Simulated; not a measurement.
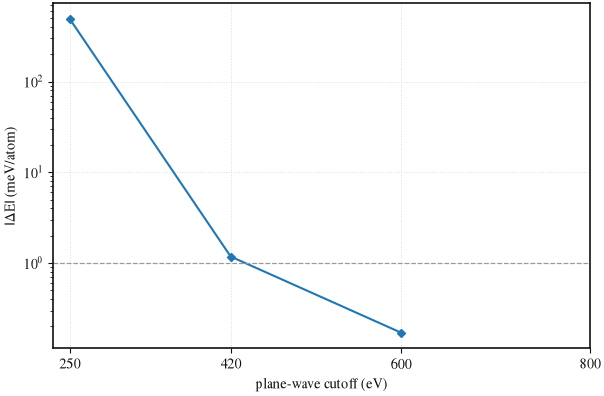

Scan of the plane-wave cutoff (density cutoff scaled with it).
Sn (I4/mmm, 1 atom in the cell); DFT LDA, scalar-relativistic, plane waves, PAW; 20×20×20 k-mesh, Fermi–Dirac smearing of 0.15 eV.
ΔE is the free energy less its value at the largest setting, 800 eV.
Dashed lines or grey bands mark the tolerance: 1 meV/atom.

From which setting is the free energy converged to 1 meV/atom?

Answer. The free energy is within 1 meV/atom of the largest setting's value from 600 eV on. It is off by 490 meV/atom at 250 eV and 1.2 meV/atom at 420 eV (always above it). The smaller bases give higher energies, which fall towards the limit as the basis grows.

Time and hardware: 4 timed runs behind this (LDA phonon) took 41 s to 3.3 min of wall time each, on one thread of Intel Xeon Platinum 8375C (Ice Lake). The hosts were shared with other jobs. The program was a development build.
